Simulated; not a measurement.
Single-point calculation of Mn3Si

- system: Mn3Si (Fm-3m, 8 atoms in the cell)
- method: DFT PBE, scalar-relativistic, plane waves, PAW, spin-polarised

The structure derives from an entry of the Crystallography Open Database. Figures and captions count atoms from 1; the log counts them from 0 in places.

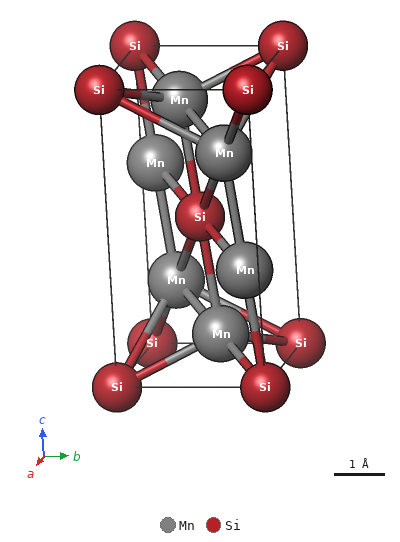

**Figure 1.** The input geometry (ball-and-stick view of the reduced cell, seen slightly off an axis). Near neighbours in the crystal (not all of them lie inside the picture): Mn has 8 Mn at 2.44 Å and 6 Si at 2.82 Å; Mn has 4 Mn at 2.44 Å and 4 Si at 2.44 Å; Si has 14 Mn at 2.44 to 2.82 Å.

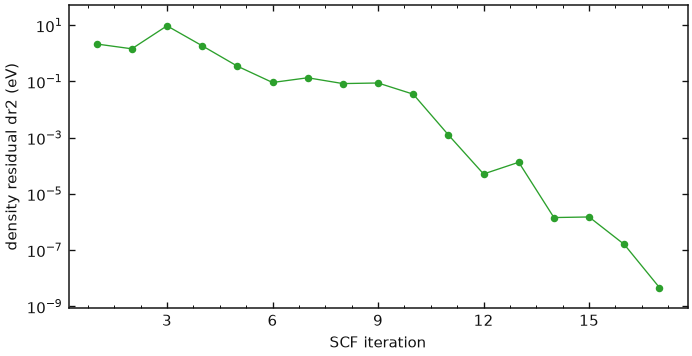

**Figure 2.** Convergence of the self-consistent field: density residual dr2 against the SCF iteration. The residual falls unevenly and jumps up by a factor of two or more 2 times on the way down.

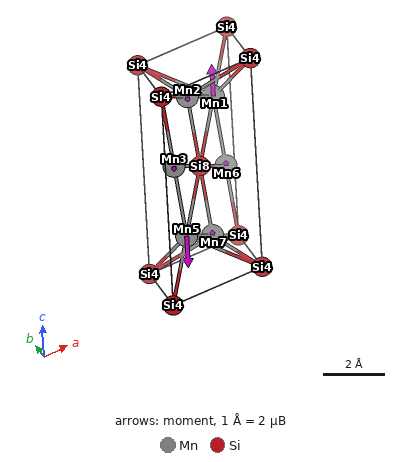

**Figure 3.** Magnetic moments of the sites as pink arrows (ball-and-stick view of the reduced cell, seen slightly off an axis; atoms are numbered from 1 in the order of the input); small moments hardly show. The run is collinear, so the axis drawn is arbitrary. Site moments: Mn1 (2.18 μB); Mn5 (−2.18 μB); Mn3 (−0.40 μB); Mn6, Mn7 (0.40 μB); Mn2 (−0.40 μB). They are counted near the atoms and needn't add up to the moment of the cell.

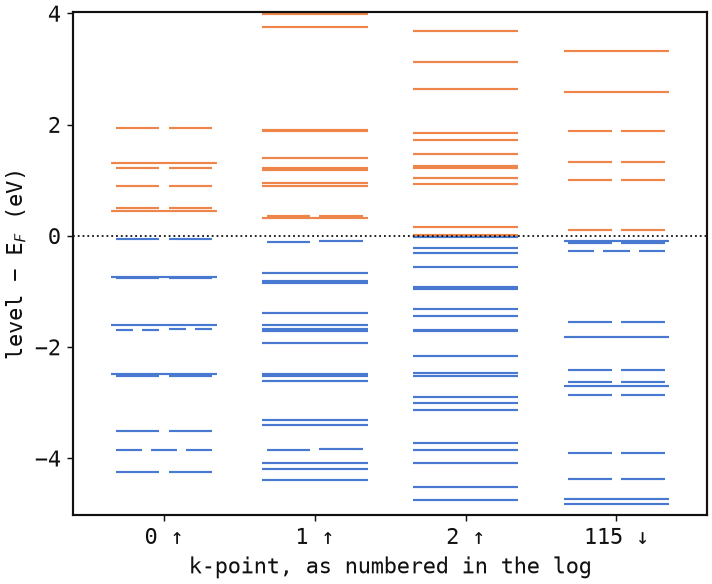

**Figure 4.** Kohn–Sham levels near the Fermi level (dotted) at the few k-points that the log prints; levels within 0.02 eV of each other stand side by side. The system is metallic on the full mesh.

These pictures come from the run below.

Input file:
```yaml
crystal:
  lattice:
    - [-2.8215884729, -2.8215884729, 5.6431769458]
    - [-5.6431769458, -2.8215884729, 2.8215884729]
    - [-2.8215884729, -5.6431769458, 2.8215884729]
  atoms:
    - { symbol: Mn, position: [1.25, -0.75, -0.75], spin: 3.5 }
    - { symbol: Mn, position: [0.625, -0.375, -0.375], spin: 3.5 }
    - { symbol: Mn, position: [1.875, -1.125, -1.125], spin: 3.5 }
    - { symbol: Si, position: [0.0, 0.0, 0.0] }
    - { symbol: Mn, position: [1.75, -0.25, -0.25], spin: -3.5 }
    - { symbol: Mn, position: [1.125, 0.125, 0.125], spin: -3.5 }
    - { symbol: Mn, position: [2.375, -0.625, -0.625], spin: -3.5 }
    - { symbol: Si, position: [0.5, 0.5, 0.5] }
basis:
  ecutwfc: 420
  ecutrho_ratio: 4
kpoints:
  mp_grid: { grid: [10, 10, 10] }
hamiltonian:
  xc: pbe
scf:
  occupations: { method: gaussian, width: 0.05 }
  lower_state_search: "off"
output:
  forces: true
  stress: true
  eigenvalues: true
  populations: true
magnetization:
  spin_polarized: true
```

Launch command:
```bash
dft run input.yaml --threads 4 --pin off --max-ram 10240MiB --backend cpu --events-out ev --progress --plain --runs-dir out
```

The program's output:
```
Engine: dft, x86_64-unknown-linux-gnu
Pseudopotentials: kind: paw
Pseudopotential: Mn, paw, valence charge 15, recommended cutoff 420 eV (normal), Mn.paw
Pseudopotential: Si, paw, valence charge 4, recommended cutoff 420 eV (normal), Si.paw
Functional definition: PBE
  parameter kappa = 0.804
  parameter beta = 0.06672455060314922
  exchange = pbe_x(kappa = kappa, mu = beta*pi^2/3)
  correlation = pbe_c(beta = beta)
Crystal: 8 atoms, lattice volume = 89.855 Å³
Basis set: ecut = 420 eV, 1779 PW (Γ), exchange–correlation on 96×96×96 points (8 copies of the dense FFT grid, shifted against one another)
Bands: 72, of which v1, the nominal top of the filled ones, is band 49 counted from 1 (48 counted from 0)
Symmetry: 12 space group operations
Space group: R-3m (ITA 166), of the structure as read, at distance tolerance 4.5e-5 Å
Magnetic group: BNS 166.102 (UNI 1332), of the structure as read, at distance tolerance 4.5e-5 Å
k-points: 116 of 1000
Non-local potential: Mn, projectors of the file, l = 0: 3, l = 1: 2, l = 2: 3, l = 3: 1
Non-local potential: Si, projectors of the file, l = 0: 2, l = 1: 2, l = 2: 2
PAW form: soft (Blöchl's): semilocal exchange-correlation on the pseudo side does not see the compensation charge
PAW one-centre angular grid: Mn, 590 points (default); XC on 64 Gauss nodes
PAW one-centre angular grid: Si, 110 points (default); XC on 64 Gauss nodes
Initial density: superposition of atomic densities (chi_scale 0.1, normalization cell)
Starting moments: Σ|m| = 21 μB on 6 of 8 sites
Starting magnetic order: antiferromagnet; a translation exchanges its spin sublattices: spin-degenerate at every k-point
Initial wavefunctions: pseudopotential atomic-orbital guess
Functional: x = pbe(κ = 0.804, μ = 0.2195149727645171), c = pbe(β = 0.06672455060314922)
iter 1 solved again at ethr=2.20e-3 eV; its pass at ethr=3.10e-3 eV (dr2=2.16e0 eV) is discarded
SCF iter   1: F=—  HF=-24664.614482 eV  |F-HF|=—  |Δ(HF+E_count)|=         —  Δρ=8.11e-2 (↑8.11e-2 ↓8.11e-2)  dr2=2.15e0  dr2_m=4.92e0  M=0.000 μB ∫|m|=15.169 μB  β_m=0.30  ethr=2.20e-3  ⟨swp⟩=1.8  Hψ=38608  notcnv=0
Mixer restart at iter 1: flushing history
preconditioner: auto → Kerker (q_TF=auto, 2.768 Å⁻¹)  [metal: Δε(μ)=0.002 eV  Ē_g=7.809 eV  σ=0.050 eV  W_gap=0.03  n_scr=28 (ndim 8)  ℏωp=27.7 eV  f_vac=0.000  D(μ)=7.61/eV (n_scr^D=98)]
spin=Collinear: Kerker preconditioning applied to the charge; magnetization (m = ρ↑ − ρ↓) channel mixes plain (no charge-response kernel on spin).
spin-set hold released at iteration 1 (the charge has settled, or the pull on large starting moments outlasts its swing): the magnetisation degrees of freedom join the quasi-Newton model from the next iteration; the mixer history was flushed
SCF iter   2: F=—  HF=-24665.041772 eV  |F-HF|=—  |Δ(HF+E_count)|=   4.27e-1  Δρ=7.00e-2 (↑7.00e-2 ↓7.00e-2)  dr2=1.45e0  dr2_m=3.70e0  M=0.000 μB ∫|m|=14.300 μB  β_m=0.65  ethr=2.19e-3  ⟨swp⟩=2.3  Hψ=11170  notcnv=0
SCF iter   3: F=—  HF=-24666.339329 eV  |F-HF|=—  |Δ(HF+E_count)|=    1.30e0  Δρ=6.56e-2 (↑6.56e-2 ↓6.56e-2)  dr2=9.54e0  dr2_m=1.49e0  M=0.000 μB ∫|m|=13.134 μB  β_m=0.57  ethr=1.48e-3  ⟨swp⟩=3.0  Hψ=16537  notcnv=0  defer=1470
SCF iter   4: F=—  HF=-24666.686198 eV  |F-HF|=—  |Δ(HF+E_count)|=   3.47e-1  Δρ=4.56e-2 (↑4.56e-2 ↓4.56e-2)  dr2=1.86e0  dr2_m=1.22e0  M=0.000 μB ∫|m|=9.984 μB  β_m=0.62  ethr=1.48e-3  ⟨swp⟩=3.7  Hψ=14714  notcnv=0  defer=1735
SCF iter   5: F=—  HF=-24666.859261 eV  |F-HF|=—  |Δ(HF+E_count)|=   1.73e-1  Δρ=2.03e-2 (↑2.03e-2 ↓2.03e-2)  dr2=3.50e-1  dr2_m=2.62e-1  M=0.000 μB ∫|m|=8.028 μB  β_m=0.81  ethr=1.48e-3  ⟨swp⟩=3.0  Hψ=12855  notcnv=0  defer=1665
SCF iter   6: F=—  HF=-24666.969206 eV  |F-HF|=—  |Δ(HF+E_count)|=   1.10e-1  Δρ=1.58e-2 (↑1.58e-2 ↓1.58e-2)  dr2=9.17e-2  dr2_m=1.80e-1  M=0.000 μB ∫|m|=7.395 μB  β_m=0.90  ethr=3.57e-4  ⟨swp⟩=2.2  Hψ=10471  notcnv=0  defer=1641
SCF iter   7: F=—  HF=-24667.092685 eV  |F-HF|=—  |Δ(HF+E_count)|=   1.23e-1  Δρ=1.07e-2 (↑1.07e-2 ↓1.07e-2)  dr2=1.35e-1  dr2_m=6.21e-2  M=0.000 μB ∫|m|=6.293 μB  β_m=0.84  ethr=9.36e-5  ⟨swp⟩=3.6  Hψ=12568  notcnv=0  defer=1641
SCF iter   8: F=—  HF=-24667.160113 eV  |F-HF|=—  |Δ(HF+E_count)|=   6.74e-2  Δρ=6.98e-3 (↑6.98e-3 ↓6.98e-3)  dr2=8.39e-2  dr2_m=1.73e-2  M=0.000 μB ∫|m|=4.927 μB  β_m=0.72  ethr=9.36e-5  ⟨swp⟩=2.2  Hψ=13144  notcnv=0  defer=1744
SCF iter   9: F=—  HF=-24667.191983 eV  |F-HF|=—  |Δ(HF+E_count)|=   3.19e-2  Δρ=5.96e-3 (↑5.96e-3 ↓5.96e-3)  dr2=8.80e-2  dr2_m=8.21e-3  M=0.000 μB ∫|m|=5.586 μB  β_m=0.99  ethr=8.56e-5  ⟨swp⟩=3.4  Hψ=11289  notcnv=0  defer=1748
SCF iter  10: F=—  HF=-24667.198645 eV  |F-HF|=—  |Δ(HF+E_count)|=   6.66e-3  Δρ=3.96e-3 (↑3.96e-3 ↓3.96e-3)  dr2=3.52e-2  dr2_m=4.35e-3  M=0.000 μB ∫|m|=6.763 μB  β_m=0.89  ethr=8.56e-5  ⟨swp⟩=3.0  Hψ=10837  notcnv=0  defer=1747
SCF iter  11: F=—  HF=-24667.198917 eV  |F-HF|=—  |Δ(HF+E_count)|=   2.72e-4  Δρ=9.05e-4 (↑9.05e-4 ↓9.05e-4)  dr2=1.25e-3  dr2_m=3.46e-4  M=0.000 μB ∫|m|=6.476 μB  β_m=0.95  ethr=3.60e-5  ⟨swp⟩=2.1  Hψ=10060  notcnv=0  defer=1771
SCF iter  12: F=—  HF=-24667.199104 eV  |F-HF|=—  |Δ(HF+E_count)|=   1.87e-4  Δρ=4.05e-4 (↑4.05e-4 ↓4.05e-4)  dr2=5.08e-5  dr2_m=1.05e-4  M=0.000 μB ∫|m|=6.400 μB  β_m=0.97  ethr=1.28e-6  ⟨swp⟩=2.0  Hψ=9254  notcnv=0  defer=1759
SCF iter  13: F=—  HF=-24667.199224 eV  |F-HF|=—  |Δ(HF+E_count)|=   1.20e-4  Δρ=2.44e-4 (↑2.44e-4 ↓2.44e-4)  dr2=1.33e-4  dr2_m=1.87e-5  M=0.000 μB ∫|m|=6.370 μB  β_m=0.99  ethr=5.19e-8  ⟨swp⟩=2.0  Hψ=11121  notcnv=0  defer=1759
SCF iter  14: F=—  HF=-24667.199228 eV  |F-HF|=—  |Δ(HF+E_count)|=   4.07e-6  Δρ=7.98e-5 (↑7.98e-5 ↓7.98e-5)  dr2=1.43e-6  dr2_m=4.76e-6  M=0.000 μB ∫|m|=6.318 μB  β_m=0.99  ethr=5.19e-8  ⟨swp⟩=2.0  Hψ=10599  notcnv=0  defer=1759
SCF iter  15: F=—  HF=-24667.199242 eV  |F-HF|=—  |Δ(HF+E_count)|=   1.33e-5  Δρ=2.50e-5 (↑2.50e-5 ↓2.50e-5)  dr2=1.50e-6  dr2_m=7.24e-8  M=0.000 μB ∫|m|=6.338 μB  β_m=0.92  ethr=1.46e-9  ⟨swp⟩=2.1  Hψ=12456  notcnv=0  defer=1760
SCF iter  16: F=—  HF=-24667.199241 eV  |F-HF|=—  |Δ(HF+E_count)|=   3.67e-7  Δρ=1.68e-5 (↑1.68e-5 ↓1.68e-5)  dr2=1.58e-7  dr2_m=1.88e-7  M=0.000 μB ∫|m|=6.341 μB  β_m=0.96  ethr=1.46e-9  ⟨swp⟩=2.0  Hψ=10229  notcnv=0  defer=1760
SCF iter  17: F=-24667.199241 eV  HF=-24667.199241 eV  |F-HF|=3.10e-9  |Δ(HF+E_count)|=   1.84e-7  Δρ=1.59e-6 (↑1.59e-6 ↓1.59e-6)  dr2=4.61e-9  dr2_m=9.53e-10  M=0.000 μB ∫|m|=6.337 μB  ethr=1.02e-10  ⟨swp⟩=10.3  Hψ=41855  notcnv=0
SCF 1 converged in 17 iterations: F = -24667.199241 eV  dr2 = 4.61e-9
  greatest PAW one-centre occupation: 1.000 electrons in one spin orbital (limit 2), on the Mn atom at site 4 (counted from 0), in its partial waves of l = 1
SCF converged after 17 iterations
Magnetization: 0.0000 μB (49.0000 up, 49.0000 down)
Absolute magnetization: 6.3378 μB (∫|ρ↑−ρ↓|, with the PAW one-centre terms)
Spin contamination: 2.5541 ħ² per cell (⟨S²⟩ above its minimum at these occupations)
Per-site moments (μB) at R_I (Å): [(2.1759158582004674, 1.0079715098296553), (-0.39656402335007424, 1.0079715098296549), (-0.39656402335007507, 1.0079715098296553), (2.178295582186697e-16, 1.007971509829655), (-2.175915858200467, 1.0079715098296549), (0.3965640233500746, 1.0079715098296553), (0.3965640233500743, 1.0079715098296553), (-4.4055824834179537e-16, 1.0079715098296553)]
Free energy (F): -24667.199241 eV
Harris-Foulkes:  -24667.199241 eV  (|F-HF|=3.10e-9)
Internal energy: -24667.188665 eV  (E = F + TS)
E sigma→0 (E₀):  -24667.193953 eV
Entropy (-TS):   -0.010576 eV (-1.322 meV/atom)
Fermi energy:    17.933390 eV
--- Per-component energies (eV) ---
  E_band       = -1049.254214
  E_kinetic    = 1942.123430
  E_local      = -11228.352292  (includes V_loc(G=0)·N_el)
  E_nonlocal   = 1482.070157
  E_hartree    = 4762.320778
  E_xc         = -806.902180
  E_vxc        = -986.311412  (∫ρ·V_xc dr)
  E_paw        = -8816.582697  (= ΣΔE_a)
  E_vpaw       = -1783.428917  (= ΣTr[D̂ρ^β])
  E_aug_tail   = -0.000043  (compensation charges beyond the density's cutoff)
  E_ewald      = -12001.865819
  E_smearing   = -0.010576  (= −TS)
  E_closure    = -0.000000  (closes the sum)
  Σ components = -24667.199241   (vs F -24667.199241, Δ=0.00e0)
--- Forces (eV/Å), atoms counted from 1 ---
  atom   1  Mn     0.00000000    -0.00000000     0.00000000
  atom   2  Mn     0.03938410     0.03938410    -0.03938410
  atom   3  Mn    -0.03938410    -0.03938410     0.03938410
  atom   4  Si    -0.00000000    -0.00000000     0.00000000
  atom   5  Mn    -0.00000000     0.00000000     0.00000000
  atom   6  Mn     0.03938410     0.03938410    -0.03938410
  atom   7  Mn    -0.03938410    -0.03938410     0.03938410
  atom   8  Si     0.00000000     0.00000000    -0.00000000
  max |Σ_I F_I| component: 9.40e-18 eV/Å
--- Stress (GPa, compression-positive) ---
       -2.847685       0.002924      -0.002924
        0.002924      -2.847685      -0.002924
       -0.002924      -0.002924      -2.847685
  P = ⅓ Tr σ = -2.8477 GPa (-28.477 kbar)
--- Band table (eV; the first three rows and the last of 232) ---
  k-point 0 ↑: bands = ["-62.2443", "-61.1494", "-61.1308", "-60.7143", "-60.7005", "-59.7875", "-31.0374", "-31.0374", "-30.9896", "-29.9727", "-29.9727", "-29.9506", "-29.9506", "-29.8897", "-29.8211", "-29.5375", "-29.5189", "-29.5134", "-29.5134", "-29.4426", "-29.4426", "-28.5906", "-28.5906", "-28.5461", "6.8131", "9.0452", "11.4575", "13.6920", "13.6920", "14.0737", "14.0737", "14.0902", "14.4328", "14.4328", "15.4209", "15.4209", "15.4522", "16.2420", "16.2420", "16.2542", "16.2542", "16.3266", "17.1718", "17.1718", "17.1985", "17.8816", "17.8816", "18.3781", "18.4362", "18.4362", "18.8374", "18.8374", "19.1460", "19.1460", "19.2516", "19.8681", "19.8681", "22.0826", "22.7264", "22.8048", "22.8048", "22.8262", "22.8359", "22.8359", "23.4778", "23.4778", "24.4927", "24.4927", "24.4989", "27.4085", "27.9123", "27.9123"]
  k-point 1 ↑: bands = ["-62.2440", "-61.1487", "-61.1312", "-60.7142", "-60.7009", "-59.7878", "-31.0384", "-31.0369", "-30.9904", "-29.9801", "-29.9797", "-29.9446", "-29.9443", "-29.8891", "-29.8214", "-29.5384", "-29.5248", "-29.5113", "-29.5032", "-29.4456", "-29.4436", "-28.5917", "-28.5896", "-28.5453", "6.9394", "9.0838", "11.5819", "13.5493", "13.7318", "13.8529", "14.0905", "14.1004", "14.5360", "14.6214", "15.3219", "15.4166", "15.4478", "16.0019", "16.2184", "16.2574", "16.3349", "16.5412", "17.0857", "17.1288", "17.2670", "17.8215", "17.8388", "18.2467", "18.2927", "18.2943", "18.8322", "18.8792", "19.1227", "19.1596", "19.3405", "19.8105", "19.8314", "21.6934", "21.9146", "22.0029", "22.7619", "22.7955", "23.0241", "23.1396", "24.1882", "24.3334", "24.3527", "24.4258", "24.5760", "27.1705", "27.8534", "28.2463"]
  k-point 2 ↑: bands = ["-62.2435", "-61.1471", "-61.1321", "-60.7138", "-60.7019", "-59.7885", "-31.0409", "-31.0358", "-30.9924", "-29.9926", "-29.9884", "-29.9405", "-29.9348", "-29.8853", "-29.8226", "-29.5415", "-29.5273", "-29.5056", "-29.4892", "-29.4528", "-29.4466", "-28.5946", "-28.5871", "-28.5431", "7.3062", "9.1939", "11.9299", "13.1781", "13.4234", "13.8399", "14.0905", "14.1998", "14.7997", "14.9347", "15.0280", "15.4194", "15.4628", "15.7710", "16.2174", "16.2474", "16.4900", "16.6264", "16.9867", "17.0128", "17.3809", "17.6243", "17.7180", "17.9160", "17.9548", "18.0926", "18.8746", "18.9669", "19.1486", "19.1958", "19.4100", "19.6550", "19.7757", "20.5759", "21.0595", "21.6262", "22.0684", "22.4236", "23.2163", "23.4518", "24.4825", "24.5070", "24.6729", "25.5477", "25.6351", "26.5438", "27.9798", "28.7323"]
  k-point 115 ↓: bands = ["-62.2442", "-61.1498", "-61.1304", "-60.7138", "-60.7010", "-59.7875", "-31.0374", "-31.0374", "-30.9904", "-29.9720", "-29.9720", "-29.9514", "-29.9514", "-29.8658", "-29.8441", "-29.5641", "-29.5132", "-29.5132", "-29.4908", "-29.4426", "-29.4426", "-28.5906", "-28.5906", "-28.5477", "7.6170", "7.6503", "13.1031", "13.2016", "13.5570", "13.5570", "14.0308", "14.0308", "15.0786", "15.0786", "15.2408", "15.3079", "15.3079", "15.5286", "15.5286", "16.1166", "16.3932", "16.3932", "17.6632", "17.6659", "17.6659", "17.8010", "17.8010", "17.8473", "18.0407", "18.0407", "18.9454", "18.9454", "19.2613", "19.2613", "19.8196", "19.8196", "20.5288", "21.2530", "22.5041", "22.5732", "22.6388", "22.6388", "22.9506", "22.9506", "24.1144", "24.1144", "24.2452", "24.2452", "25.3196", "25.5840", "27.7100", "27.7100"]
--- Löwdin populations: 8 sites ---
  site symbol       q [e]    m [muB]
     0     Mn     14.5270     2.3182
     1     Mn     14.7307    -0.4288
     2     Mn     14.7307    -0.4288
     3     Si      4.4528     0.0000
     4     Mn     14.5270    -2.3182
     5     Mn     14.7307     0.4288
     6     Mn     14.7307     0.4288
     7     Si      4.4528     0.0000
  spilling = 0.011402 (of n_electrons = 98.000000)
```

File populations.tsv:
```
# site	symbol	l	j	q_up	q_dn
# orbitals = lowdin
# n_electrons = 98.000000
# spilling = 0.011402
0	Mn	0_3S	-	0.998593	0.998707
0	Mn	0_4S	-	0.360345	0.334486
0	Mn	1_3P	-	2.996907	2.996704
0	Mn	2_3D	-	4.066761	1.774541
1	Mn	0_3S	-	0.998509	0.998472
1	Mn	0_4S	-	0.280153	0.282202
1	Mn	1_3P	-	2.996588	2.996520
1	Mn	2_3D	-	2.875740	3.302566
2	Mn	0_3S	-	0.998509	0.998472
2	Mn	0_4S	-	0.280153	0.282202
2	Mn	1_3P	-	2.996588	2.996520
2	Mn	2_3D	-	2.875740	3.302566
3	Si	0_3S	-	0.657585	0.657585
3	Si	1_3P	-	1.568802	1.568802
4	Mn	0_3S	-	0.998707	0.998593
4	Mn	0_4S	-	0.334486	0.360345
4	Mn	1_3P	-	2.996704	2.996907
4	Mn	2_3D	-	1.774541	4.066761
5	Mn	0_3S	-	0.998472	0.998509
5	Mn	0_4S	-	0.282202	0.280153
5	Mn	1_3P	-	2.996520	2.996588
5	Mn	2_3D	-	3.302566	2.875740
6	Mn	0_3S	-	0.998472	0.998509
6	Mn	0_4S	-	0.282202	0.280153
6	Mn	1_3P	-	2.996520	2.996588
6	Mn	2_3D	-	3.302566	2.875740
7	Si	0_3S	-	0.657585	0.657585
7	Si	1_3P	-	1.568802	1.568802
```

Results in brief:

- outcome: converged
- space group (tolerance 0.01 Å): Fm-3m (225)
- electrons treated: 98
- free energy: −24667.1992 eV
- Fermi energy: 17.933 eV
- gap on the k-point mesh: none (metallic)
- net moment of the cell: 0.00 μB
- integrated absolute moment: 6.34 μB
- pressure: −2.85 GPa
- largest force (length of the vector): 0.068 eV/Å
- hardware: 4 threads of AMD EPYC (Zen 3), 189 GiB of memory available, shared host
- wall time: 78 s (CPU time 3.3 min)
- peak memory: 1.2 GiB
